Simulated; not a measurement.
System: AlBO3 (R-3c).

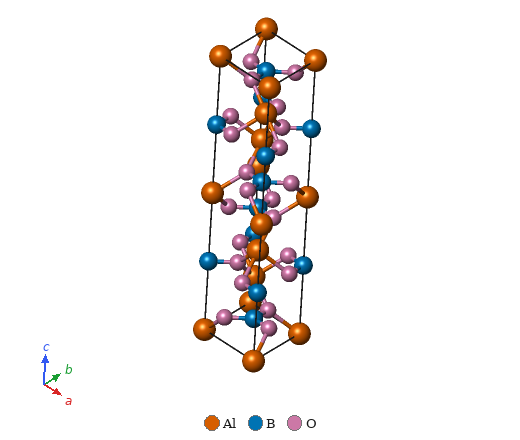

The structure (aluminium orange, boron blue, oxygen pink). Bonds to atoms that aren't drawn are left out. Some periodic images of atoms are drawn too.

It takes space group R-3c (No. 167, trigonal). The conventional cell has a = 4.464 Å, b = 4.464 Å, c = 13.745 Å, α = 90.00°, β = 90.00°, γ = 120.00°. Nearest to Al lie 6 O at 1.92 Å. Nearest to B lie 3 O at 1.38 Å. O has 1 B at 1.38 Å and 2 Al at 1.92 Å nearest. Farther neighbours and most contacts between anions are not listed.

```xyz
10
Lattice="2.2319 1.2886 4.5817 -2.2319 1.2886 4.5817 0.0000 -2.5772 4.5817" Properties=species:S:1:pos:R:3 pbc="T T T"
Al    0.0000    0.0000    0.0000
Al    0.0000    0.0000    6.8725
B     0.0000    0.0000    3.4363
B     0.0000    0.0000   10.3088
O     0.8525    1.2886    8.0179
O    -1.5422    0.0940    8.0179
O     0.6897   -1.3826    8.0179
O    -0.8525   -1.2886    5.7271
O     1.5422   -0.0940    5.7271
O    -0.6897    1.3826    5.7271
```

The cell and positions come from the Crystallography Open Database and are kept as given unless a step says otherwise. PAW set soft_2, made with PBE.

Gaps computed with an electronic-structure code without a self-energy: LDA 5.72 eV, PBE 5.94 eV, PBE0 8.71 eV and DDH-PBE0 9.40 eV. The mean ε∞ by PBE perturbation theory is 3.21.

Q: What gap should G0W0 on PBE give (4×4×4 mesh, 329 empty bands, screening to 150 eV, default PAW files)?

About 8.56 eV: on its mesh the run moves the gap from 5.94 eV by +2.62 eV. Among the scalar-relativistic levels given, PBE0 is nearest (+0.15 eV). One-shot corrections scale roughly with one over ε∞, here 0.31. Bands and cutoff are finite, so the gap is not at the basis limit. The miss can reach some tenths of an eV and take either sign; the mesh is an error of its own.

Wall times in the study that this comes from, which may hold more runs than are used here (AlBO3, 10 atoms, cutoff 420 eV), all on 1 × NVIDIA H100 80GB HBM3 (shared by up to 3 runs) with 3 threads of AMD EPYC 7R13 (Zen 3), shared host:

| run | level | k-mesh | empty bands | screening cutoff | frequencies | wall time |
| --- | --- | --- | --- | --- | --- | --- |
| SCF and bands | PBE | 6×6×6 | – | – | – | 4.7 s |
| G0W0 | PBE | 4×4×4 | 329 | 150 eV | contour deformation | 15 s |
| dielectric response | PBE | 6×6×6 | – | – | – | 25 s |
| SCF and bands | PBE0 | 4×4×4 | – | – | – | 40 s |
| SCF and bands | LDA | 6×6×6 | – | – | – | 11 s |
| SCF and bands | dielectric-dependent PBE0 | 4×4×4 | – | – | – | 60 s |

[Paths, hosts, dates, memory and timing lines, banners, echoed tables and standing remarks are left out of the program output.]

[Logs are printed without paths, hosts, clocks, repeated set-up lines and the standing remarks that a program may print on its own settings, such as how far it seeks lower states.]

[Runs of the session that timed out or met a known fault of the program may be left out.]

[Cells called generated may have been cut or substituted from an entry of the Crystallography Open Database or the Materials Project.]

[Hosts, paths, dates, database ids (printed as entryN), source tags and the programs' standing remarks are cut or masked in the printed files.]
